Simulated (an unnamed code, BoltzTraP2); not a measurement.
# BAs: band edges, effective masses and transport

How do electrons and holes move in BAs? Find the band edges, their curvature and the transport coefficients against doping.

Main program and level: unnamed code; DFT PBE, scalar-relativistic, plane waves, PAW.

**Measured values to reproduce.**

“Optical properties of cubic boron arsenide” (2019, arxiv:1911.04914) reports for BAs, zinc blende, by spectroscopic ellipsometry (CVT-grown opaque bulk crystals, 300 K): band gap (direct gap from square of absorption coefficient, average of two …) about 4.12 eV [Extrapolated from square of absorption coefficient from ellipsometry; average of two …].

This is a report of a sequence of runs, with most program output left out.

**1. The structure**

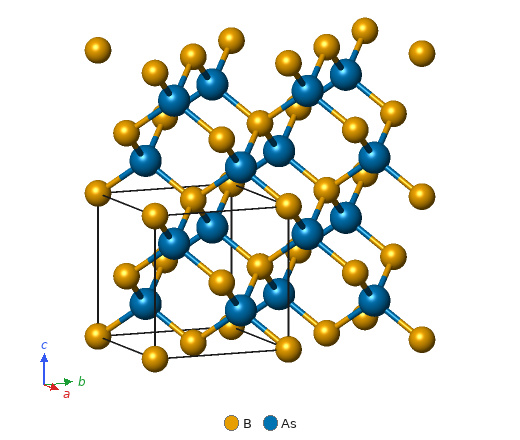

The starting structure, seen slightly off an axis (boron orange, arsenic blue). 1×2×2 cells are drawn. This picture shows the conventional cell, with its axes. Bonds to atoms that aren't drawn are left out. Some periodic images of atoms are drawn too.

As a file:

```cif
data_structure
_symmetry_space_group_name_H-M 'F-43m'
_symmetry_Int_Tables_number 216
_cell_length_a 4.7770
_cell_length_b 4.7770
_cell_length_c 4.7770
_cell_angle_alpha 90.000
_cell_angle_beta 90.000
_cell_angle_gamma 90.000
_cell_volume 109.01
loop_
_atom_site_label
_atom_site_type_symbol
_atom_site_symmetry_multiplicity
_atom_site_Wyckoff_symbol
_atom_site_fract_x
_atom_site_fract_y
_atom_site_fract_z
_atom_site_occupancy
B1 B 4 a 0.00000 0.00000 0.00000 1
As1 As 4 c 0.25000 0.25000 0.25000 1
```

**2. A first look on a coarse mesh**

A coarse mesh with broad smearing shows cheaply whether there is a gap and how far the cell is from rest. The later settings follow from it.

The input, input.yaml:

```yaml
crystal:
  lattice:
    - [0.0, 2.3885, 2.3885]
    - [2.3885, 0.0, 2.3885]
    - [2.3885, 2.3885, 0.0]
  atoms:
    - { symbol: B, position: [0.0, 0.0, 0.0] }
    - { symbol: As, position: [0.75, 0.75, 0.75] }
kpoints:
  mp_grid: { grid: [6, 6, 6] }
hamiltonian:
  xc: pbe
scf:
  occupations: { method: gaussian, width: 0.1 }
output:
  forces: true
  stress: true
  eigenvalues: true
```

Started as:

```
$ dft run input.yaml --threads 2 --pin off --max-ram 5120MiB --backend cpu --events-out ev --progress --plain --runs-dir out
```

The job ended after 0.22 s (2 threads of AMD EPYC 9R45, shared host; peak memory 0.34 GiB).

A gap read on the k-mesh alone can miss the band edges.

Numbers from this step:

```yaml
free_energy: -5012.0816 eV
pressure: 2.808 GPa
energy_per_atom: -2506.0408 eV
volume_per_atom: 13.63 Å³
vbm_k: 0, 0, 0
cbm_k: 0, 0.3333, 0.3333
gap_on_the_ground_state_mesh: 1.281 eV
direct_gap_on_the_ground_state_mesh: 3.278 eV
```

The cell starts compressed (2.8 GPa), and the mesh shows a gap of 1.28 eV.

**3. Relaxation**

Gaps and masses hang on the geometry, which is therefore relaxed at this level first.

input.yaml, the sections that differ from step 2:

```yaml
kpoints:
  mp_grid: { grid: [10, 10, 10] }
scf:
  occupations: { method: gaussian, width: 0.02 }
relax:
  adjacent_minimum: "off"
  f_tol: 0.005
  max_steps: 80
  cell: { stress_tol: 0.05 }
# crystal, hamiltonian, output: as in step 2
```

Wall time 1.6 s (2 threads); peak memory 0.39 GiB; 2.8 s of CPU time.

Relaxation path:

| step | energy less that of the first step (eV) | largest force component (eV/Å) | pressure (GPa) | volume (Å³) |
| --- | --- | --- | --- | --- |
| 1 | 0.0000 | 0.0000 | 2.77 | 27.25 |
| 2 | -0.0041 | 0.0000 | 0.75 | 27.65 |
| 3 | -0.0044 | 0.0000 | 0.02 | 27.80 |
| 4* | -0.0047 | 0.0000 | 0.04 | 27.80 |

Relaxation steps marked * repeat the geometry before them on a plane-wave basis chosen anew for their cell, so energy and pressure can jump there.

Forces are held to the 24 operations that the run works with; a distortion that breaks them can't arise in this run.

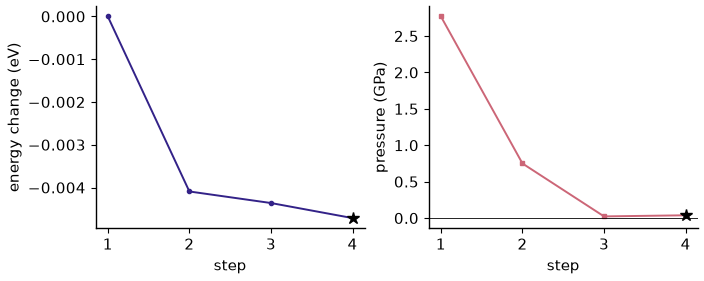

Energy and pressure along the relaxation. Stars mark steps on a basis chosen anew.

| conventional cell, symmetrised | before | after | change |
| --- | --- | --- | --- |
| a (Å) | 4.777 | 4.809 | +0.7 % |
| b (Å) | 4.777 | 4.809 | +0.7 % |
| c (Å) | 4.777 | 4.809 | +0.7 % |
| volume (Å³/atom) | 13.63 | 13.90 | +2.0 % |

The relaxed structure:

```xyz
2
Lattice="0.0000 2.4044 2.4044 2.4044 0.0000 2.4044 2.4044 2.4044 0.0000" Properties=species:S:1:pos:R:3 pbc="T T T"
B     0.0000    0.0000    0.0000
As    3.6066    3.6066    3.6066
```

Numbers from this step:

```
free energy                         : -5012.1050 eV
pressure                            : 0.03836 GPa
energy per atom                     : -2506.0525 eV
volume per atom                     : 13.90 Å³
CBM k                               : 0, 0.4, 0.4
gap on the ground-state mesh        : 1.204 eV
direct gap on the ground-state mesh : 3.256 eV
```

The relaxation ends with a pressure of 0.04 GPa.

**4. Tighter thresholds**

The runs that follow take small differences, which need a base closer to rest than an ordinary relaxation gives.

input.yaml, the sections that differ from step 3:

```yaml
crystal:
  lattice:
    - [0.0, 2.4044111616, 2.4044111616]
    - [2.4044111616, 0.0, 2.4044111616]
    - [2.4044111616, 2.4044111616, 0.0]
  atoms:
    - { symbol: B, position: [0.0, 0.0, 0.0] }
    - { symbol: As, position: [0.75, 0.75, 0.75] }
scf:
  occupations: { method: fixed }
relax:
  adjacent_minimum: "off"
  f_tol: 0.001
  max_steps: 60
  cell: { stress_tol: 0.01 }
# kpoints, hamiltonian, output: as in step 3
```

The job ended after 1.8 s (2 threads; peak memory 0.38 GiB).

Little changed from the start: no atom moved by 0.005 Å and no cell edge by 0.1 %.

This step gave:

```yaml
pressure: 1.63e-4 GPa
```

**5. Band mesh and path**

A mesh of 24×24×24 points at fixed density shows where the extrema lie and feeds the interpolation.

The input, input.yaml:

```yaml
crystal:
  lattice:
    - [0.0, 2.4046442926, 2.4046442926]
    - [2.4046442926, 0.0, 2.4046442926]
    - [2.4046442926, 2.4046442926, 0.0]
  atoms:
    - { symbol: B, position: [0.0, 0.0, 0.0] }
    - { symbol: As, position: [0.75, 0.75, 0.75] }
kpoints:
  mp_grid: { grid: [10, 10, 10] }
  band_path:
    path:
      - [[0.0, 0.0, 0.0], [-0.5, -0.5, 0.0], [-0.375, -0.375, 0.25]]
      - [[-0.375, 0.0, 0.375], [0.0, 0.0, 0.0], [0.0, 0.0, 0.5], [-0.5, -0.25, 0.25], [-0.5, -0.5, 0.0]]
    npoints: 8
hamiltonian:
  xc: pbe
scf:
  occupations: { method: gaussian, width: 0.01 }
  n_extra_bands: 8
output:
  eigenvalues: true
  boltztrap: { nscf_kmesh: [24, 24, 24] }
checkpoint:
  read: start.run
  write: ck
  compress: false
  write_wavefunctions: false
  write_every: 100000
```

Wall time 2.2 s (2 threads); peak memory 0.4 GiB.

The electronic bands at the labelled points (eV, zero at the Fermi level of the run; v1 is the highest filled band, c1 the lowest empty one):

| point | v3 | v2 | v1 | c1 | c2 | c3 | c4 |
| --- | --- | --- | --- | --- | --- | --- | --- |
| Γ | -0.60 | -0.60 | -0.60 | 2.65 | 2.65 | 2.65 | 3.82 |
| X | -9.01 | -4.59 | -4.59 | 0.86 | 0.86 | 10.60 | 10.60 |
| U | -8.64 | -6.41 | -4.01 | 1.46 | 4.90 | 8.50 | 8.99 |
| jump to K | -8.64 | -6.41 | -4.01 | 1.46 | 4.90 | 8.50 | 8.99 |
| Γ | -0.60 | -0.60 | -0.60 | 2.65 | 2.65 | 2.65 | 3.82 |
| L | -9.23 | -2.39 | -2.39 | 1.97 | 4.17 | 4.17 | 8.24 |
| W | -8.56 | -5.96 | -5.67 | 4.66 | 5.23 | 6.17 | 6.32 |
| X | -9.01 | -4.59 | -4.59 | 0.86 | 0.86 | 10.60 | 10.60 |

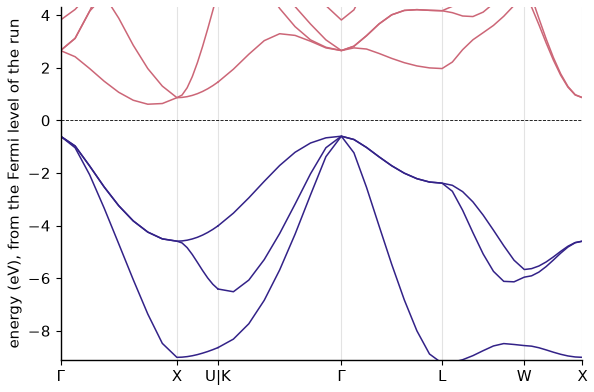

Electronic bands along the path; lines of filled and empty bands in two colours.

The path shows an indirect gap of 1.22 eV (valence top at Γ, conduction bottom between Γ and X). The least direct gap is 3.26 eV.

**6. Search between mesh points**

An extremum need not lie on a mesh point. Small steps around each candidate give slope and curvature, and a Newton step moves towards the true extremum.

input.yaml, the sections that differ from step 5:

```yaml
kpoints:
  mp_grid: { grid: [10, 10, 10] }
output:
  eigenvalues: true
  eigenstates:
    kpoints:
      - [0.0, 0.416666667, 0.416666667]
      - [0.0, 0.434708863, 0.434708863]
      - [0.018042196, 0.416666667, 0.434708863]
      - [0.018042196, 0.434708863, 0.416666667]
      - [0.012757759, 0.429424426, 0.442182185]
      - [-0.012757759, 0.429424426, 0.416666667]
      - [0.012757759, 0.442182185, 0.429424426]
      - [-0.012757759, 0.416666667, 0.429424426]
      - [0.025515518, 0.429424426, 0.429424426]
      - [0.0, 0.403908908, 0.429424426]
      - [0.0, 0.398624471, 0.398624471]
      - [-0.018042196, 0.416666667, 0.398624471]
      - [-0.018042196, 0.398624471, 0.416666667]
      - [-0.012757759, 0.403908908, 0.391151149]
      - [0.012757759, 0.403908908, 0.416666667]
      - [-0.012757759, 0.391151149, 0.403908908]
      - [0.012757759, 0.416666667, 0.403908908]
      - [-0.025515518, 0.403908908, 0.403908908]
      - [0.0, 0.429424426, 0.403908908]
# crystal, hamiltonian, scf, checkpoint: as in step 5
```

Wall time 0.58 s (2 threads); peak memory 0.36 GiB; 0.99 s of CPU time.

**7. Locating the extrema**

input.yaml, the sections that differ from step 6:

```yaml
output:
  eigenvalues: true
  eigenstates:
    kpoints:
      - [0.0, 0.3989245, 0.3989245]
      - [0.0, 0.404938565, 0.404938565]
      - [0.006014065, 0.3989245, 0.404938565]
      - [0.006014065, 0.404938565, 0.3989245]
      - [0.004252586, 0.403177086, 0.407429673]
      - [-0.004252586, 0.403177086, 0.3989245]
      - [0.004252586, 0.407429673, 0.403177086]
      - [-0.004252586, 0.3989245, 0.403177086]
      - [0.008505173, 0.403177086, 0.403177086]
      - [0.0, 0.394671914, 0.403177086]
      - [0.0, 0.392910435, 0.392910435]
      - [-0.006014065, 0.3989245, 0.392910435]
      - [-0.006014065, 0.392910435, 0.3989245]
      - [-0.004252586, 0.394671914, 0.390419327]
      - [0.004252586, 0.394671914, 0.3989245]
      - [-0.004252586, 0.390419327, 0.394671914]
      - [0.004252586, 0.3989245, 0.394671914]
      - [-0.008505173, 0.394671914, 0.394671914]
      - [0.0, 0.403177086, 0.394671914]
# crystal, kpoints, hamiltonian, scf, checkpoint: as in step 6
```

Run time: 0.54 s. Hardware: 2 threads; peak memory 0.35 GiB; 0.94 s of CPU time.

**8. Effective masses**

Central differences along 13 directions give the curvature at each extremum. Two step lengths are used, which the caption names.

input.yaml, the sections that differ from step 7:

```yaml
output:
  eigenvalues: true
  eigenstates:
    kpoints:
      - [0.0, 0.397960104, 0.397960104]
      - [0.0, 0.401021792, 0.401021792]
      - [0.003061688, 0.397960104, 0.401021792]
      - [0.003061688, 0.401021792, 0.397960104]
      - [0.00216494, 0.400125044, 0.402289985]
      - [-0.00216494, 0.400125044, 0.397960104]
      - [0.00216494, 0.402289985, 0.400125044]
      - [-0.00216494, 0.397960104, 0.400125044]
      [... 98 more points cut here ...]
# crystal, kpoints, hamiltonian, scf, checkpoint: as in step 7
```

It took 0.83 s on 2 threads; peak memory 0.35 GiB.

This step gave:

| Property | Result |
| --- | --- |
| gap | 1.204 eV |
| least direct gap at the extrema | 3.256 eV |

Principal masses from central differences at 0.008 and 0.03 1/Å; none where several bands meet, where no mass tensor could be fitted or where the gap at the point is too small for a parabola. Band extrema:

| band | point | k1 | k2 | k3 | valleys in the zone | degeneracy | E - E_VBM (eV) | direct gap there (eV) | m1 (m_e) | m2 (m_e) | m3 (m_e) | DOS mass of one valley (m_e) | conductivity mass (m_e) | non-parabolicity (1/eV) |
| --- | --- | --- | --- | --- | --- | --- | --- | --- | --- | --- | --- | --- | --- | --- |
| conduction | Γ-X 0.80 | 0 | 0.398 | 0.398 | 6 | 1 | 1.204 | 4.965 | 0.216 | 0.216 | 1.09 | 0.371 | 0.295 | - |
| valence | Γ | 0 | 0 | 0 | 1 | 3 | 0 | 3.256 | - | - | - | - | - | - |

Cartesian directions of the cell. Directional masses, by row:

| band | point | branch from the edge | offset from the edge (eV) | m along 100 (m_e) | m along 010 (m_e) | m along 001 (m_e) | m along 110 (m_e) | m along 101 (m_e) | m along 011 (m_e) | m along 111 (m_e) |
| --- | --- | --- | --- | --- | --- | --- | --- | --- | --- | --- |
| conduction | Γ-X 0.80 | 1 | 0 | 1.1 | 0.216 | 0.216 | 0.36 | 0.36 | 0.216 | 0.295 |
| valence | Γ | 1 | 0 | 0.237 | 0.237 | 0.237 | 1.89 | 1.89 | 1.89 | 0.569 |
| valence | Γ | 2 | 0 | 0.237 | 0.237 | 0.237 | 0.237 | 0.237 | 0.237 | 0.569 |
| valence | Γ | 3 | 0 | 0.213 | 0.213 | 0.213 | 0.119 | 0.119 | 0.119 | 0.104 |

The band alignment (eV, zero at the valence-band maximum):

|  | energy (eV) |
| --- | --- |
| conduction Γ-X 0.80 | 1.20 |
| valence Γ | 0.00 |
| valence Γ | 0.00 |
| valence Γ | 0.00 |

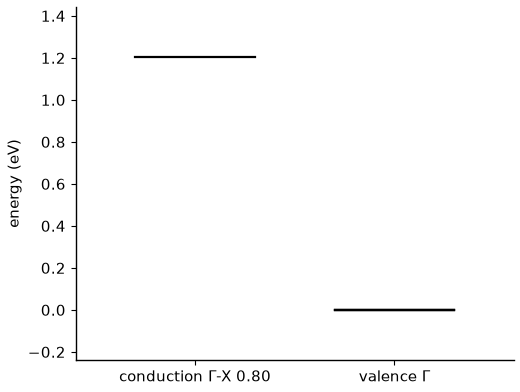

Band alignment.

The refined gap is 1.204 eV, within a few meV of the value on the ground-state mesh. The valence top is threefold here, which spin–orbit coupling would split.

[end of part 1 of 2]

[Launcher and loader lines and one remark on files are left out of these logs.]

[Logs are printed without paths, hosts, clocks, repeated set-up lines and the standing remarks that a program may print on its own settings, such as how far it seeks lower states.]

[Hosts, paths, dates, database ids (printed as entryN), source tags and the programs' standing remarks are cut or masked in the printed files.]
